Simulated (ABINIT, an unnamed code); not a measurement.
**KF (Carobbiite): elastic constants by linear response**

How stiff is KF (Carobbiite), and how do its ions respond?

Method: DFT LDA, scalar-relativistic, plane waves, PseudoDojo norm-conserving pseudopotentials, in ABINIT 10.8.3.

### Step 1. Starting point

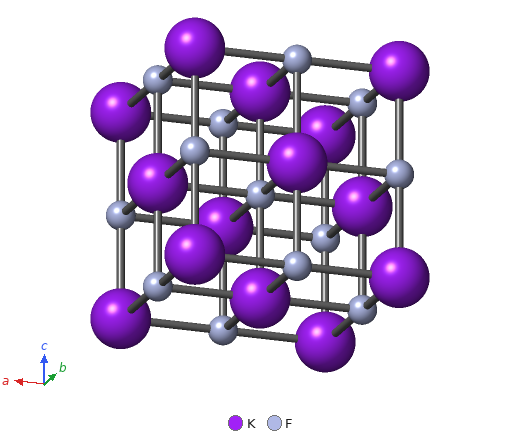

Start, viewed from a free direction; potassium purple, fluorine light blue. This picture shows the conventional cell, with its axes. Some periodic images of atoms are drawn too.

### Step 2. A probe with smearing

A first run with smearing and empty bands tells whether the crystal has a gap, which decides between fixed occupations and smearing later on.

Contents of probe.abi:

```
# ground state
tolvrs 1.0d-08
prtden 1
prtwf 1

# basis, mesh and filling
ecut 42.0
ecutsm 3.0
ngkpt 6 6 6
nshiftk 1
shiftk 0.0 0.0 0.0
istwfk *1
occopt 7
tsmear 0.005
nband 14
nstep 100
diemac 9.0
prtebands 0
prtgsr 0

# cell and atoms
acell 3*1.0 Angstrom
rprim 
    -2.67185 0.0 2.67185
    0.0 2.67185 2.67185
    -2.67185 2.67185 0.0
ntypat 2
znucl 19 9
natom 2
typat 1 2
xred 
    0.0 0.0 0.0
    0.5 0.5 0.5
pp_dirpath "./pseudo"
pseudos "K.upf, F.upf"
```

On the command line:

```bash
$ OMP_NUM_THREADS=1 mpirun -n 2 abinit probe.abi > probe.log
```

Numbers of over 12 decimals in the logs are rounded to 6 here.

probe.abo, the main output file:

```text
[banners, grids, parts of the stress and lines that vanish by symmetry left out]
- input  file    -> probe.abi
- output file    -> probe.abo
- root for input  files -> probei
[...]
Symmetries : space group Fm -3 m (#225); Bravais cF (face-center cubic)
[...]
mpw =        3383          nfft =       91125          nkpt =          16
[...]
== DATASET  1 ==================================================================
[...]
cutoff_energies: {ecut:  42.0, pawecutdg:  -1.0, }
[...]
ETOT  1  -54.516481318672    -5.452E+01 9.087E-02 5.838E+02
 ETOT  2  -54.461514521143     5.497E-02 2.091E-02 7.514E+02
 ETOT  3  -54.608513294390    -1.470E-01 4.388E-03 3.928E+01
 ETOT  4  -54.614723502747    -6.210E-03 2.475E-03 2.896E-02
 ETOT  5  -54.614729660426    -6.158E-06 4.875E-04 1.525E-02
 ETOT  6  -54.614731767166    -2.107E-06 1.284E-04 7.513E-04
 ETOT  7  -54.614731869206    -1.020E-07 8.211E-05 1.025E-06
 ETOT  8  -54.614731869376    -1.700E-10 2.375E-05 2.012E-07
 ETOT  9  -54.614731869390    -1.386E-11 1.788E-05 8.814E-10
 At SCF step    9       vres2   =  8.81E-10 < tolvrs=  1.00E-08 =>converged.
[...]
sigma(1 1)=  1.21155202E-04  sigma(3 2)=  0.00000000E+00
  sigma(2 2)=  1.21155202E-04  sigma(3 1)=  0.00000000E+00
  sigma(3 3)=  1.21155202E-04  sigma(2 1)=  0.00000000E+00
[...]
convergence: {deltae: -1.386E-11, res2:  8.814E-10, residm:  1.788E-05, diffor: null, }
etotal    :  -5.46147319E+01
[...]
sigma(1 1)=  1.21155202E-04  sigma(3 2)=  0.00000000E+00
  sigma(2 2)=  1.21155202E-04  sigma(3 1)=  0.00000000E+00
  sigma(3 3)=  1.21155202E-04  sigma(2 1)=  0.00000000E+00
[...]
- sigma(1 1)=  3.56450912E+00  sigma(3 2)=  0.00000000E+00
- sigma(2 2)=  3.56450912E+00  sigma(3 1)=  0.00000000E+00
- sigma(3 3)=  3.56450912E+00  sigma(2 1)=  0.00000000E+00
[...]
fcart     -0.0000000000E+00 -0.0000000000E+00 -0.0000000000E+00
           strten      1.2115520229E-04  1.2115520229E-04  1.2115520229E-04
================================================================================

[key lines of the parts left out:]
pressure_GPa:  -3.5645E+00
```

The job ended after 13 s (2 MPI ranks of Arm Neoverse V2, shared host; 26 s of CPU time).

Numbers from this step:

* volume per atom: 19.07 Å³
* pressure: -3.565 GPa
* gap on the k-mesh: 5.821 eV

A gap of 5.8 eV opens on this mesh, so the crystal is taken as an insulator.

### Step 3. Relaxing the cell and atoms

The harmonic expansion needs vanishing forces, and a free crystal bears no stress, so cell and atoms are brought to rest. Stress is more sensitive to the basis than forces are: the last 3 Ha under the cutoff are smoothed with ecutsm.

Contents of relax.abi:

```
# relaxation
ionmov 2
optcell 2
dilatmx 1.08
ntime 40
tolmxf 1.0d-05
tolvrs 1.0d-14
prtwf 0
prtden 0
chksymtnons 0

# basis, mesh and filling
ecut 42.0
ecutsm 3.0
ngkpt 6 6 6
nshiftk 1
shiftk 0.0 0.0 0.0
istwfk *1
occopt 1
nband 8
nstep 100
diemac 9.0
prtebands 0
prtgsr 0

# cell and atoms
acell 3*1.0 Angstrom
rprim 
    -2.67185 0.0 2.67185
    0.0 2.67185 2.67185
    -2.67185 2.67185 0.0
ntypat 2
znucl 19 9
natom 2
typat 1 2
xred 
    0.0 0.0 0.0
    0.5 0.5 0.5
pp_dirpath "./pseudo"
pseudos "K.upf, F.upf"
```

On the command line:

```bash
$ OMP_NUM_THREADS=1 mpirun -n 2 abinit relax.abi > relax.log
```

relax.abo, the main output file:

```text
[banners, grids, parts of the stress and lines that vanish by symmetry left out]
- input  file    -> relax.abi
- output file    -> relax.abo
- root for input  files -> relaxi
[...]
Symmetries : space group Fm -3 m (#225); Bravais cF (face-center cubic)
[...]
mpw =        4279          nfft =      110592          nkpt =          16
[...]
== DATASET  1 ==================================================================
[...]
cutoff_energies: {ecut:  42.0, pawecutdg:  -1.0, }
[...]
ETOT  1  -54.496922262279    -5.450E+01 3.415E-01 3.921E+02
 ETOT  2  -54.580636199961    -8.371E-02 9.071E-04 1.736E+02
 ETOT  3  -54.607850519909    -2.721E-02 4.639E-04 5.638E+01
 ETOT  4  -54.613742738250    -5.892E-03 8.374E-05 8.513E+00
 ETOT  5  -54.614730491420    -9.878E-04 6.008E-06 5.321E-03
[...]
At SCF step   14       vres2   =  8.39E-17 < tolvrs=  1.00E-14 =>converged.
[...]
sigma(1 1)=  1.21156172E-04  sigma(3 2)=  0.00000000E+00
  sigma(2 2)=  1.21156172E-04  sigma(3 1)=  0.00000000E+00
  sigma(3 3)=  1.21156172E-04  sigma(2 1)=  0.00000000E+00
[...]
convergence: {deltae:  3.560E-12, res2:  8.388E-17, residm:  3.974E-20, diffor: null, }
etotal    :  -5.46147319E+01
[...]
ETOT  1  -54.612736589328    -5.461E+01 4.735E-04 1.767E+01
[...]
At SCF step   12       vres2   =  2.62E-15 < tolvrs=  1.00E-14 =>converged.
[...]
sigma(1 1)=  1.11671735E-04  sigma(3 2)=  0.00000000E+00
  sigma(2 2)=  1.11671735E-04  sigma(3 1)=  0.00000000E+00
  sigma(3 3)=  1.11671735E-04  sigma(2 1)=  0.00000000E+00
[...]
convergence: {deltae: -3.759E-12, res2:  2.622E-15, residm:  8.538E-20, diffor: null, }
etotal    :  -5.46150576E+01
[...]
ETOT  1  -54.460050801342    -5.446E+01 1.438E-02 1.410E+03
[...]
At SCF step   14       vres2   =  7.83E-15 < tolvrs=  1.00E-14 =>converged.
[...]
sigma(1 1)= -3.16230949E-05  sigma(3 2)=  0.00000000E+00
  sigma(2 2)= -3.16230949E-05  sigma(3 1)=  0.00000000E+00
  sigma(3 3)= -3.16230949E-05  sigma(2 1)=  0.00000000E+00
[...]
convergence: {deltae: -3.219E-12, res2:  7.827E-15, residm:  7.070E-20, diffor: null, }
etotal    :  -5.46164036E+01
[...]
ETOT  1  -54.605184563007    -5.461E+01 5.431E-07 8.938E+01
[...]
At SCF step   11       vres2   =  5.92E-15 < tolvrs=  1.00E-14 =>converged.
[...]
sigma(1 1)=  5.03965000E-06  sigma(3 2)=  0.00000000E+00
  sigma(2 2)=  5.03965000E-06  sigma(3 1)=  0.00000000E+00
  sigma(3 3)=  5.03965000E-06  sigma(2 1)=  0.00000000E+00
[...]
convergence: {deltae: -8.100E-13, res2:  5.921E-15, residm:  3.119E-18, diffor: null, }
etotal    :  -5.46164732E+01
[...]
ETOT  1  -54.616279542407    -5.462E+01 1.185E-06 1.587E+00
[...]
At SCF step   10       vres2   =  3.25E-15 < tolvrs=  1.00E-14 =>converged.
[...]
sigma(1 1)=  1.69550588E-07  sigma(3 2)=  0.00000000E+00
  sigma(2 2)=  1.69550588E-07  sigma(3 1)=  0.00000000E+00
  sigma(3 3)=  1.69550588E-07  sigma(2 1)=  0.00000000E+00
[...]
convergence: {deltae:  3.091E-12, res2:  3.253E-15, residm:  1.953E-18, diffor: null, }
etotal    :  -5.46164752E+01
[...]
ETOT  1  -54.616474987332    -5.462E+01 1.784E-10 1.933E-03
[...]
ETOT  8  -54.616475226298     9.948E-14 5.902E-18 5.001E-14
 ETOT  9  -54.616475226297     1.371E-12 4.545E-20 2.773E-16
 At SCF step    9       vres2   =  2.77E-16 < tolvrs=  1.00E-14 =>converged.
[...]
sigma(1 1)= -9.62220799E-10  sigma(3 2)=  0.00000000E+00
  sigma(2 2)= -9.62220801E-10  sigma(3 1)=  0.00000000E+00
  sigma(3 3)= -9.62220801E-10  sigma(2 1)=  0.00000000E+00
[...]
convergence: {deltae:  1.371E-12, res2:  2.773E-16, residm:  4.545E-20, diffor: null, }
etotal    :  -5.46164752E+01
[...]
At Broyd/MD step   6, gradients are converged :
[...]
sigma(1 1)= -9.62220799E-10  sigma(3 2)=  0.00000000E+00
  sigma(2 2)= -9.62220801E-10  sigma(3 1)=  0.00000000E+00
  sigma(3 3)= -9.62220801E-10  sigma(2 1)=  0.00000000E+00
[...]
- sigma(1 1)= -2.83095133E-05  sigma(3 2)=  0.00000000E+00
- sigma(2 2)= -2.83095134E-05  sigma(3 1)=  0.00000000E+00
- sigma(3 3)= -2.83095134E-05  sigma(2 1)=  0.00000000E+00
[...]
fcart     -0.0000000000E+00 -0.0000000000E+00 -0.0000000000E+00
           strten     -9.6222079870E-10 -9.6222080130E-10 -9.6222080130E-10
================================================================================

[key lines of the parts left out:]
pressure_GPa:   2.8310E-05
Total energy (etotal) [Ha]= -5.46164752262971E+01
```

Elapsed: 47 s, on 2 MPI ranks; 94 s of CPU time.

Relaxation path:

```csv
step,energy less that of the first step (eV),largest force (eV/Å),volume (Å³)
1,0.0000,0.0000,38.15
2,-0.0089,0.0000,37.73
3,-0.0455,0.0000,33.63
4,-0.0474,0.0000,34.43
5,-0.0474,0.0000,34.32
6,-0.0474,0.0000,34.31
```

```csv
"conventional cell, symmetrised",before,after,change
a (Å),5.344,5.158,-3.5 %
b (Å),5.344,5.158,-3.5 %
c (Å),5.344,5.158,-3.5 %
volume (Å³/atom),19.07,17.16,-10.1 %
```

Final coordinates:

```cif
data_structure
_symmetry_space_group_name_H-M 'P 1'
_symmetry_Int_Tables_number 1
_cell_length_a 3.6475
_cell_length_b 3.6475
_cell_length_c 3.6475
_cell_angle_alpha 60.000
_cell_angle_beta 60.000
_cell_angle_gamma 60.000
_cell_volume 34.31
loop_
_atom_site_label
_atom_site_type_symbol
_atom_site_fract_x
_atom_site_fract_y
_atom_site_fract_z
_atom_site_occupancy
K1 K 0.00000 0.00000 0.00000 1
F2 F 0.50000 0.50000 0.50000 1
```

This step gave:

- volume per atom: 17.16 Å³
- pressure: 2.83e-5 GPa

The volume changes by -10.1 % in this run and stands -10.1 % from the first cell.

### Step 4. Ground state

First-order wavefunctions inherit every error of the ground state, hence the very tight tolvrs. ecutsm smooths the kinetic energy at the cutoff, which the strain response needs since the basis changes with the cell.

Contents of gs.abi:

```
# ground state
tolvrs 1.0d-16
prtden 1
prtwf 1

# basis, mesh and filling
ecut 42.0
ecutsm 3.0
ngkpt 8 8 8
nshiftk 1
shiftk 0.0 0.0 0.0
istwfk *1
occopt 1
nband 8
nstep 100
diemac 9.0
prtebands 0
prtgsr 0

# cell and atoms
acell 3*1.0 Angstrom
rprim 
    -2.579138471 0.0 2.579138471
    0.0 2.579138471 2.579138471
    -2.579138471 2.579138471 0.0
ntypat 2
znucl 19 9
natom 2
typat 1 2
xred 
    0.0 0.0 0.0
    0.5 0.5 0.5
pp_dirpath "./pseudo"
pseudos "K.upf, F.upf"
```

On the command line:

```bash
$ OMP_NUM_THREADS=1 mpirun -n 2 abinit gs.abi > gs.log
```

gs.abo, the main output file:

```text
[banners, grids, parts of the stress and lines that vanish by symmetry left out]
- input  file    -> gs.abi
- output file    -> gs.abo
- root for input  files -> gsi
[...]
Symmetries : space group Fm -3 m (#225); Bravais cF (face-center cubic)
[...]
mpw =        3032          nfft =       91125          nkpt =          29
[...]
== DATASET  1 ==================================================================
[...]
cutoff_energies: {ecut:  42.0, pawecutdg:  -1.0, }
[...]
ETOT  1  -54.521081236562    -5.452E+01 3.016E-01 3.284E+02
 ETOT  2  -54.588194628767    -6.711E-02 2.411E-04 1.325E+02
 ETOT  3  -54.610543556986    -2.235E-02 3.235E-04 4.164E+01
 ETOT  4  -54.615935847706    -5.392E-03 7.886E-05 3.845E+00
 ETOT  5  -54.616473417268    -5.376E-04 3.807E-06 6.205E-03
[...]
ETOT 14  -54.616475267940     1.819E-12 1.075E-19 6.640E-15
 ETOT 15  -54.616475267940    -6.253E-13 8.716E-21 3.742E-17
 At SCF step   15       vres2   =  3.74E-17 < tolvrs=  1.00E-16 =>converged.
[...]
sigma(1 1)= -3.54503452E-09  sigma(3 2)=  0.00000000E+00
  sigma(2 2)= -3.54503453E-09  sigma(3 1)=  0.00000000E+00
  sigma(3 3)= -3.54503452E-09  sigma(2 1)=  0.00000000E+00
[...]
convergence: {deltae: -6.253E-13, res2:  3.742E-17, residm:  8.716E-21, diffor: null, }
etotal    :  -5.46164753E+01
[...]
sigma(1 1)= -3.54503452E-09  sigma(3 2)=  0.00000000E+00
  sigma(2 2)= -3.54503453E-09  sigma(3 1)=  0.00000000E+00
  sigma(3 3)= -3.54503452E-09  sigma(2 1)=  0.00000000E+00
[...]
- sigma(1 1)= -1.04298517E-04  sigma(3 2)=  0.00000000E+00
- sigma(2 2)= -1.04298517E-04  sigma(3 1)=  0.00000000E+00
- sigma(3 3)= -1.04298517E-04  sigma(2 1)=  0.00000000E+00
[...]
fcart     -0.0000000000E+00 -0.0000000000E+00 -0.0000000000E+00
           strten     -3.5450345246E-09 -3.5450345255E-09 -3.5450345237E-09
================================================================================

[key lines of the parts left out:]
pressure_GPa:   1.0430E-04
```

Elapsed: 19 s, on 2 MPI ranks.

Numbers from this step:

```
pressure : 1.04e-4 GPa
```

The cell stands at 1.0e-4 GPa, close enough for phonons.

### Step 5. Empty bands

Empty bands on the ground state's density check that the gap assumed so far is there in this cell.

Contents of gap.abi:

```
# empty bands on the ground state's density
iscf -2
getden_filepath "gso_DEN"
tolwfr 1.0d-12
nbdbuf 2
prtwf 0

# basis, mesh and filling
ecut 42.0
ecutsm 3.0
ngkpt 8 8 8
nshiftk 1
shiftk 0.0 0.0 0.0
istwfk *1
occopt 1
nband 12
nstep 100
diemac 9.0
prtebands 0
prtgsr 0

# cell and atoms
acell 3*1.0 Angstrom
rprim 
    -2.579138471 0.0 2.579138471
    0.0 2.579138471 2.579138471
    -2.579138471 2.579138471 0.0
ntypat 2
znucl 19 9
natom 2
typat 1 2
xred 
    0.0 0.0 0.0
    0.5 0.5 0.5
pp_dirpath "./pseudo"
pseudos "K.upf, F.upf"
```

On the command line:

```bash
$ OMP_NUM_THREADS=1 mpirun -n 2 abinit gap.abi > gap.log
```

gap.abo, the main output file:

```text
[banners, grids, parts of the stress and lines that vanish by symmetry left out]
- input  file    -> gap.abi
- output file    -> gap.abo
- root for input  files -> gapi
[...]
Symmetries : space group Fm -3 m (#225); Bravais cF (face-center cubic)
[...]
mpw =        3032          nfft =       91125          nkpt =          29
[...]
== DATASET  1 ==================================================================
[...]
cutoff_energies: {ecut:  42.0, pawecutdg:  -1.0, }
[...]
-outvars: echo values of variables after computation
            acell      1.8897261259E+00  1.8897261259E+00  1.8897261259E+00 Bohr
================================================================================
```

The job ended after 14 s (2 MPI ranks).

This step gave:

| Item | Value |
| --- | --- |
| gap on the k-mesh | 6.396 eV |

In this cell the gap on the mesh is 6.4 eV, direct, so fixed occupations hold.

(Continued in part 2 of 3.)

[Host names and launcher messages were left out of these logs when they were recorded.]

[Logs are printed without paths, hosts, clocks, repeated set-up lines and the standing remarks that a program may print on its own settings, such as how far it seeks lower states.]

[Hosts, paths, dates, database ids (printed as entryN), source tags and the programs' standing remarks are cut or masked in the printed files.]
